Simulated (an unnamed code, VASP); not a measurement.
# Cross-check of ZrB2 between VASP and the unnamed code

Wanted: the spread between two codes on one cell, functional and k mesh.

Method: plane waves, with VASP 6.6.1 beside it; single point at PBE, in the unnamed code.

## 1. Set-up

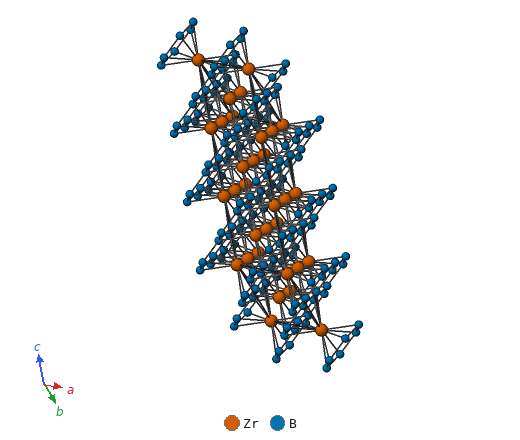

The cell as given, slightly off an axis (zirconium orange, boron blue). Some periodic images of atoms are drawn too.

## 2. VASP: single point, PBE

A single point gives forces, pressure and levels at one fixed geometry, so differences don't come from the geometry; what else differs is listed under the comparison.

Lines of VASP's logs that name or quote its potential files are left out.

INCAR reads:

```
SYSTEM = ZrB2
PREC = Normal
ENCUT = 320
EDIFF = 1E-05
NELM = 120
ISMEAR = 1
SIGMA = 0.2
LREAL = Auto
ALGO = Fast
GGA = PE
NBANDS = 136
LASPH = .TRUE.
LORBIT = 11
LWAVE = .FALSE.
LCHARG = .FALSE.
KPAR = 4
```

POSCAR reads:

```
ZrB2
1.0
   -4.7621036149      2.7494018040      3.5383602778
    4.7621036149     -2.7494018040      3.5383602778
    4.7621036151      8.2482054120    -10.6150808334
Zr B
12 24
Direct
    0.0000000000      0.0000000000      0.0000000000
    0.5000000000      0.5000000000      0.0000000000
    0.5000000000      0.0000000000      0.1666666667
    0.0000000000      0.5000000000      0.1666666667
    0.0000000000      0.0000000000      0.3333333333
    0.5000000000      0.5000000000      0.3333333333
    0.5000000000      0.0000000000      0.5000000000
    0.0000000000      0.5000000000      0.5000000000
    0.0000000000      0.0000000000      0.6666666667
    0.5000000000      0.5000000000      0.6666666667
    0.5000000000      0.0000000000      0.8333333333
    0.0000000000      0.5000000000      0.8333333333
    0.4166666667      0.5833333334      0.1666666667
    0.9166666667      0.0833333334      0.1666666667
    0.9166666667      0.5833333334      0.3333333333
    0.4166666666      0.0833333333      0.3333333333
    0.4166666667      0.5833333334      0.5000000000
    0.9166666667      0.0833333334      0.5000000000
    0.9166666667      0.5833333334      0.6666666667
    0.4166666667      0.0833333334      0.6666666667
    0.4166666667      0.5833333334      0.8333333333
    0.9166666666      0.0833333334      0.8333333333
    0.9166666666      0.5833333334      0.0000000000
    0.4166666666      0.0833333334      0.0000000000
    0.5833333333      0.4166666666      0.1666666667
    0.0833333334      0.9166666667      0.1666666667
    0.0833333334      0.4166666666      0.3333333333
    0.5833333334      0.9166666666      0.3333333333
    0.5833333334      0.4166666667      0.5000000000
    0.0833333334      0.9166666666      0.5000000000
    0.0833333334      0.4166666667      0.6666666667
    0.5833333334      0.9166666667      0.6666666667
    0.5833333333      0.4166666666      0.8333333333
    0.0833333334      0.9166666667      0.8333333333
    0.0833333334      0.4166666666      0.0000000000
    0.5833333333      0.9166666666      0.0000000000
```

KPOINTS reads:

```
Automatic mesh
0
Gamma
5 5 5
0 0 0
```

PAW data sets: Zr_sv and B (PBE family, release 64).

On the command line:

```console
> mpirun -np 4 vasp_std
```

Numbers of over 12 decimals in the logs are rounded to 6 here.

The log of the run:

```text
[banner, memory and clock lines left out]
running    4 mpi-ranks, on    1 nodes
[...]
LDA part: xc-table for (Slater+PW92), standard interpolation
 POSCAR, INCAR and KPOINTS ok, starting setup
[...]
entering main loop
       N       E                     dE             d eps       ncg     rms          rms(c)
DAV:   1     0.134466139460E+04    0.13447E+04   -0.83798E+04  7344   0.110E+03
DAV:   2    -0.193593143858E+03   -0.15383E+04   -0.14849E+04  8592   0.356E+02
DAV:   3    -0.321650061029E+03   -0.12806E+03   -0.12686E+03 10904   0.840E+01
DAV:   4    -0.331219002336E+03   -0.95689E+01   -0.95542E+01 10896   0.194E+01
[...]
RMM:  15    -0.299628999476E+03    0.23085E-02   -0.16313E-02 11124   0.312E-01    0.787E-02
RMM:  16    -0.299629468469E+03   -0.46899E-03   -0.56130E-03 12035   0.144E-01    0.495E-02
RMM:  17    -0.299629616168E+03   -0.14770E-03   -0.20608E-03 12172   0.665E-02    0.298E-02
WARNING in EDDRMM: call to ZHEGV failed, returncode =   6  3    115
RMM:  18    -0.299629706391E+03   -0.90222E-04   -0.10872E-03 11454   0.429E-02    0.194E-02
RMM:  19    -0.299629764362E+03   -0.57972E-04   -0.68370E-04  9853   0.290E-02    0.818E-03
RMM:  20    -0.299629804719E+03   -0.40357E-04   -0.45586E-04  8302   0.209E-02    0.405E-03
RMM:  21    -0.299629833875E+03   -0.29156E-04   -0.33597E-04  7764   0.172E-02    0.282E-03
RMM:  22    -0.299629855596E+03   -0.21720E-04   -0.25763E-04  7506   0.151E-02    0.187E-03
RMM:  23    -0.299629872227E+03   -0.16631E-04   -0.19730E-04  6682   0.129E-02    0.304E-03
RMM:  24    -0.299629885010E+03   -0.12783E-04   -0.15833E-04  6463   0.119E-02    0.139E-03
WARNING in EDDRMM: call to ZHEGV failed, returncode =   6  3     71
WARNING in EDDRMM: call to ZHEGV failed, returncode =   6  3     95
RMM:  25    -0.299629895360E+03   -0.10349E-04   -0.12464E-04  5778   0.107E-02    0.115E-03
RMM:  26    -0.299629902955E+03   -0.75953E-05   -0.96805E-05  5345   0.998E-03
   1 F= -.29962990E+03 E0= -.29963248E+03  d E =0.773241E-02
```

From OUTCAR (step 2):

```text
  Total       -3.6720103     -3.5662540     -2.3119841      0.0915876      0.0000000     -0.0000000
  in kB      -15.8739635    -15.4167833     -9.9946209      0.3959297      0.0000000     -0.0000000
  external PRESSURE =     -13.7617892 kB  Pullay stress =       0.0000000 kB

 POSITION                                       TOTAL-FORCE (eV/Angst)
 -----------------------------------------------------------------------------------
      0.00000      0.00000      0.00000        -0.000000      0.000000     -0.000000
      0.00000      0.00000      3.53836        -0.000000      0.000000     -0.000000
     -1.58737      2.74940     -0.00000        -0.000000      0.000000     -0.000000
      3.17474      0.00000     -0.00000        -0.000000      0.000000     -0.000000
      1.58737      2.74940     -3.53836        -0.000000      0.000000     -0.000000
      1.58737      2.74940      0.00000        -0.000000      0.000000     -0.000000
      0.00000      5.49880     -3.53836        -0.000000      0.000000     -0.000000
      4.76210      2.74940     -3.53836        -0.000000      0.000000     -0.000000
      3.17474      5.49880     -7.07672        -0.000000      0.000000     -0.000000
      3.17474      5.49880     -3.53836        -0.000000      0.000000     -0.000000
      1.58737      8.24821     -7.07672        -0.000000      0.000000     -0.000000
      6.34947      5.49880     -7.07672        -0.000000      0.000000     -0.000000
      1.58737      0.91647      1.76918        -0.012264      0.007081      0.000000
     -3.17474      3.66587      1.76918        -0.012264      0.007081      0.000000
[...]
-----------------------------------------------------------------------------------
    total drift:                                0.000000     -0.000000     -0.000000

  FREE ENERGIE OF THE ION-ELECTRON SYSTEM (eV)
  ---------------------------------------------------
  free  energy   TOTEN  =      -299.6299029551 eV

  energy  without entropy=     -299.6376353636  energy(sigma->0) =     -299.63248042

[... 2 further parts left out ...]
[key lines of the parts left out:]
E-fermi :  10.5183
```

The run ends at a pressure of -1.38 GPa, with forces up to 0.014 eV/Å.

## 3. The unnamed code: single point, PBE

The unnamed code runs on its default PAW (the set named soft_2) files.

The same cell, functional, mesh and smearing now go to the unnamed code, which takes its cutoff from its data sets.

input.yaml reads:

```yaml
crystal:
  lattice:
    - [-4.7621036149, 2.749401804, 3.5383602778]
    - [4.7621036149, -2.749401804, 3.5383602778]
    - [4.7621036151, 8.248205412, -10.6150808334]
  atoms:
    - { symbol: Zr, position: [0.0, 0.0, 0.0] }
    - { symbol: Zr, position: [0.5, 0.5, 0.0] }
    - { symbol: Zr, position: [0.5, 0.0, 0.1666666667] }
    - { symbol: Zr, position: [0.0, 0.5, 0.1666666667] }
    - { symbol: Zr, position: [0.0, 0.0, 0.3333333333] }
    - { symbol: Zr, position: [0.5, 0.5, 0.3333333333] }
    - { symbol: Zr, position: [0.5, 0.0, 0.5] }
    - { symbol: Zr, position: [0.0, 0.5, 0.5] }
    - { symbol: Zr, position: [0.0, 0.0, 0.6666666667] }
    - { symbol: Zr, position: [0.5, 0.5, 0.6666666667] }
    - { symbol: Zr, position: [0.5, 0.0, 0.8333333333] }
    - { symbol: Zr, position: [0.0, 0.5, 0.8333333333] }
    - { symbol: B, position: [0.4166666667, 0.5833333334, 0.1666666667] }
    - { symbol: B, position: [0.9166666667, 0.0833333334, 0.1666666667] }
    - { symbol: B, position: [0.9166666667, 0.5833333334, 0.3333333333] }
    - { symbol: B, position: [0.4166666666, 0.0833333333, 0.3333333333] }
    - { symbol: B, position: [0.4166666667, 0.5833333334, 0.5] }
    - { symbol: B, position: [0.9166666667, 0.0833333334, 0.5] }
    - { symbol: B, position: [0.9166666667, 0.5833333334, 0.6666666667] }
    - { symbol: B, position: [0.4166666667, 0.0833333334, 0.6666666667] }
    - { symbol: B, position: [0.4166666667, 0.5833333334, 0.8333333333] }
    - { symbol: B, position: [0.9166666666, 0.0833333334, 0.8333333333] }
    - { symbol: B, position: [0.9166666666, 0.5833333334, 0.0] }
    - { symbol: B, position: [0.4166666666, 0.0833333334, 0.0] }
    - { symbol: B, position: [0.5833333333, 0.4166666666, 0.1666666667] }
    - { symbol: B, position: [0.0833333334, 0.9166666667, 0.1666666667] }
    - { symbol: B, position: [0.0833333334, 0.4166666666, 0.3333333333] }
    - { symbol: B, position: [0.5833333334, 0.9166666666, 0.3333333333] }
    - { symbol: B, position: [0.5833333334, 0.4166666667, 0.5] }
    - { symbol: B, position: [0.0833333334, 0.9166666666, 0.5] }
    - { symbol: B, position: [0.0833333334, 0.4166666667, 0.6666666667] }
    - { symbol: B, position: [0.5833333334, 0.9166666667, 0.6666666667] }
    - { symbol: B, position: [0.5833333333, 0.4166666666, 0.8333333333] }
    - { symbol: B, position: [0.0833333334, 0.9166666667, 0.8333333333] }
    - { symbol: B, position: [0.0833333334, 0.4166666666, 0.0] }
    - { symbol: B, position: [0.5833333333, 0.9166666666, 0.0] }
hamiltonian:
  xc: pbe
  pseudopotentials: { kind: paw }
kpoints:
  mp_grid: { grid: [5, 5, 5] }
scf:
  occupations: { method: methfessel_paxton, width: 0.2 }
  n_extra_bands: 13
output:
  forces: true
  stress: true
  eigenvalues: true
```

On the command line:

```console
> dft run input.yaml --threads 8 --pin off --max-ram 18432MiB --backend cpu --events-out ev --progress --plain --runs-dir out
```

The log of the run:

```text
scf.n_extra_bands = 13 over 108 filled bands (N_el = 216.0): the run solves 121 bands
Engine: dft, aarch64-unknown-linux-gnu
Pseudopotentials: kind: paw
Pseudopotential: Zr, paw, valence charge 12, recommended cutoff 420 eV (normal), Zr.paw
Pseudopotential: B, paw, valence charge 3, recommended cutoff 420 eV (normal), B.paw
Functional definition: PBE
  parameter kappa = 0.804
  parameter beta = 0.066725
  exchange = pbe_x(kappa = kappa, mu = beta*pi^2/3)
  correlation = pbe_c(beta = beta)
Crystal: 36 atoms, lattice volume = 370.620 Å³
Basis set: ecut = 420 eV, 7183 PW (Γ), exchange–correlation on 90×90×192 points (8 copies of the dense FFT grid, shifted against one another)
Bands: 121, of which v1, the nominal top of the filled ones, is band 108 counted from 1 (107 counted from 0)
Symmetry: 96 space group operations
Space group: P6/mmm (ITA 191), of the structure as read, at distance tolerance 7.2e-5 Å
k-points: 27 of 125
Non-local potential: Zr, projectors of the file, l = 0: 3, l = 1: 2, l = 2: 2, l = 3: 2
Non-local potential: B, projectors of the file, l = 0: 2, l = 1: 2, l = 2: 1
PAW form: soft (Blöchl's): semilocal exchange-correlation on the pseudo side does not see the compensation charge
PAW one-centre angular grid: Zr, 590 points (default); XC on 64 Gauss nodes
PAW one-centre angular grid: B, 110 points (default); XC on 64 Gauss nodes
Initial density: superposition of atomic densities (neutral atoms: chi_scale 0, normalization atom), corrected by the library's trained network
Initial wavefunctions: pseudopotential atomic-orbital guess
Functional: x = pbe(κ = 0.804, μ = 0.219515), c = pbe(β = 0.066725)
SCF iter   1: F=—  HF=-53984.678076 eV  |F-HF|=—  |Δ(HF+E_count)|=         —  Δρ=1.52e-3  dr2=8.37e-3  ethr=1.77e-3  ⟨swp⟩=4.5  Hψ=13198  notcnv=0
preconditioner: auto → Kerker (q_TF=auto, 2.494 Å⁻¹)  [metal: Δε(μ)=0.060 eV  Ē_g=6.723 eV  σ=0.200 eV  W_gap=0.25  n_scr=96 (ndim 8)  ℏωp=21.1 eV  f_vac=0.000  D(μ)=2.32/eV (n_scr^D=2)]
SCF iter   2: F=—  HF=-53984.671813 eV  |F-HF|=—  |Δ(HF+E_count)|=   6.26e-3  S|Δr|=    0.00e0  Δρ=8.10e-4  dr2=2.22e-3  ethr=3.87e-6  ⟨swp⟩=2.0  Hψ=6746  notcnv=0  defer=1
SCF iter   3: F=—  HF=-53984.672013 eV  |F-HF|=—  |Δ(HF+E_count)|=   1.99e-4  S|Δr|=    0.00e0  Δρ=1.37e-4  dr2=6.38e-5  ethr=1.03e-6  ⟨swp⟩=2.0  Hψ=4817  notcnv=0  defer=1
SCF iter   4: F=—  HF=-53984.671915 eV  |F-HF|=—  |Δ(HF+E_count)|=   9.78e-5  S|Δr|=    0.00e0  Δρ=3.35e-5  dr2=4.79e-6  ethr=2.95e-8  ⟨swp⟩=2.0  Hψ=5782  notcnv=0  defer=1
SCF iter   5: F=—  HF=-53984.671914 eV  |F-HF|=—  |Δ(HF+E_count)|=   1.17e-6  S|Δr|=    0.00e0  Δρ=1.35e-5  dr2=4.04e-7  ethr=2.22e-9  ⟨swp⟩=2.0  Hψ=4579  notcnv=0  defer=1
SCF iter   6: F=-53984.671914 eV  HF=-53984.671914 eV  |F-HF|=1.69e-9  |Δ(HF+E_count)|=   4.83e-8  S|Δr|=    0.00e0  Δρ=1.76e-6  dr2=7.79e-9  ethr=4.63e-11  ⟨swp⟩=8.6  Hψ=11623  notcnv=0
SCF 1 converged in 6 iterations: F = -53984.671914 eV  dr2 = 7.79e-9
  greatest PAW one-centre occupation: 0.996 electrons in one spin orbital (limit 2), on the Zr atom at site 11 (counted from 0), in its partial waves of l = 0
SCF converged after 6 iterations
Stability not checked: this state was not tested for a lower state beside it, because cold or Methfessel-Paxton smearing, or corrected tetrahedra, fill the levels in a way that the test cannot read (fill_not_monotonic; see scf.lower_state_search)
Free energy (F): -53984.671914 eV
Harris-Foulkes:  -53984.671914 eV  (|F-HF|=1.69e-9)
Internal energy: -53984.679685 eV  (E = F + TS)
E sigma→0 (E₀):  -53984.673857 eV
Entropy (-TS):   0.007771 eV (0.216 meV/atom)
Fermi energy:    15.759041 eV
--- Per-component energies (eV) ---
  E_band       = -319.027196
  E_kinetic    = 5217.207001
  E_local      = -6705.420996  (includes V_loc(G=0)·N_el)
  E_nonlocal   = 1206.451062
  E_hartree    = 2119.985074
  E_xc         = -2745.879151
  E_vxc        = -3254.114084  (∫ρ·V_xc dr)
  E_paw        = -37330.456513  (= ΣΔE_a)
  E_vpaw       = -1023.119976  (= ΣTr[D̂ρ^β])
  E_aug_tail   = 0.000194  (compensation charges beyond the density's cutoff)
  E_ewald      = -15746.566357
  E_smearing   = 0.007771  (= −TS)
  E_closure    = -0.000000  (closes the sum)
  Σ components = -53984.671914   (vs F -53984.671914, Δ=0.00e0)
--- Forces (eV/Å), atoms counted from 1 ---
  atom   1  Zr     0.00000000    -0.00000000    -0.00000000
  atom   2  Zr     0.00000000     0.00000000     0.00000000
  atom   3  Zr     0.00000000     0.00000000    -0.00000000
  atom   4  Zr     0.00000000    -0.00000000     0.00000000
  atom   5  Zr     0.00000000     0.00000000     0.00000000
  atom   6  Zr    -0.00000000     0.00000000     0.00000000
  atom   7  Zr     0.00000000     0.00000000     0.00000000
  atom   8  Zr     0.00000000     0.00000000     0.00000000
  atom   9  Zr    -0.00000000    -0.00000000    -0.00000000
  atom  10  Zr    -0.00000000    -0.00000000    -0.00000000
  atom  11  Zr     0.00000000    -0.00000000     0.00000000
  atom  12  Zr     0.00000000     0.00000000     0.00000000
  atom  13  B     -0.01257110     0.00725793    -0.00000000
  atom  14  B     -0.01257110     0.00725793    -0.00000000
  atom  15  B     -0.01257110     0.00725793    -0.00000000
  atom  16  B     -0.01257110     0.00725793     0.00000000
  atom  17  B     -0.01257110     0.00725793    -0.00000000
  atom  18  B     -0.01257110     0.00725793    -0.00000000
  atom  19  B     -0.01257110     0.00725793    -0.00000000
  atom  20  B     -0.01257110     0.00725793    -0.00000000
  atom  21  B     -0.01257110     0.00725793    -0.00000000
  atom  22  B     -0.01257110     0.00725793    -0.00000000
  atom  23  B     -0.01257110     0.00725793    -0.00000000
  atom  24  B     -0.01257110     0.00725793    -0.00000000
[...]
atom  29  B      0.01257110    -0.00725793     0.00000000
  atom  30  B      0.01257110    -0.00725793     0.00000000
  atom  31  B      0.01257110    -0.00725793    -0.00000000
  atom  32  B      0.01257110    -0.00725793     0.00000000
  atom  33  B      0.01257110    -0.00725793     0.00000000
  atom  34  B      0.01257110    -0.00725793    -0.00000000
  atom  35  B      0.01257110    -0.00725793     0.00000000
  atom  36  B      0.01257110    -0.00725793     0.00000000
  max |Σ_I F_I| component: 7.63e-17 eV/Å
--- Stress (GPa, compression-positive) ---
       -0.512807       0.043015       0.000000
        0.043015      -0.463137      -0.000000
        0.000000      -0.000000      -0.041660
  P = ⅓ Tr σ = -0.3392 GPa (-3.392 kbar)
--- Band table (eV; the first three rows and the last of 27) ---
  k-point 0: bands = [... 104 lower, 13.7733, 13.7733, 14.6143, 14.6143, 17.1024, 17.1024, 17.1556, 17.1556, ... 9 higher]
  k-point 1: bands = [... 104 lower, 13.9927, 13.9927, 14.1246, 15.1839, 16.2447, 16.4764, 16.7663, 16.8670, ... 9 higher]
  k-point 2: bands = [... 104 lower, 14.5685, 14.6060, 14.7266, 15.3977, 15.4922, 15.6780, 15.8219, 16.5014, ... 9 higher]
  k-point 26: bands = [... 104 lower, 14.3032, 14.6657, 15.1836, 16.2300, 16.2447, 16.5342, 16.5351, 16.5914, ... 9 higher]
```

Wall time 18 s (8 threads of Arm Neoverse N1, shared host); peak memory 2.9 GiB; 2.2 min of CPU time.

The run ends at a pressure of -0.34 GPa, with forces up to 0.015 eV/Å.

## 4. Comparison

Known differences besides the PAW data sets themselves: the cutoff is 420 eV in the unnamed code and 320 eV in VASP (PREC = Normal, projectors in real space). Total energies have different zeros and are not compared.

Both answers:

| quantity | unnamed code | VASP | difference |
| --- | --- | --- | --- |
| pressure (GPa) | -0.34 | -1.38 | +1.04 |

The unnamed code's pressure holds a Pulay correction of 0.19 GPa; VASP's holds none.

## 5. Further runs

The difference is large enough to ask for its cause, so further runs change the set-up of one program at a time, as the table lists.

| run | difference in pressure (GPa) |
| --- | --- |
| as above | 1.0 |
| unnamed code's larger PAW set (cutoff 760 eV) | 1.1 |

The further unnamed-code run took 57 s on 8 threads of Arm Neoverse N1, shared host.

## 6. Outcome

- difference in pressure (single point, PBE): 1.0 GPa

**Reading.** The difference in pressure is 1.0 GPa (single point, PBE), at about the 1 GPa picked in this series as the mark of a large difference. For single point, PBE: no further run halves the difference in pressure; only the unnamed code's side was varied. 1 further run on this material is not shown. How closely two codes agree says nothing of how well the functional describes the real material.

[Lines on the potential files, build, host, timing and source positions are cut from VASP's logs without a mark.]

[Logs are printed without paths, hosts, clocks, repeated set-up lines and the standing remarks that a program may print on its own settings, such as how far it seeks lower states.]

[Hosts, paths, dates, database ids (printed as entryN), source tags and the programs' standing remarks are cut or masked in the printed files.]
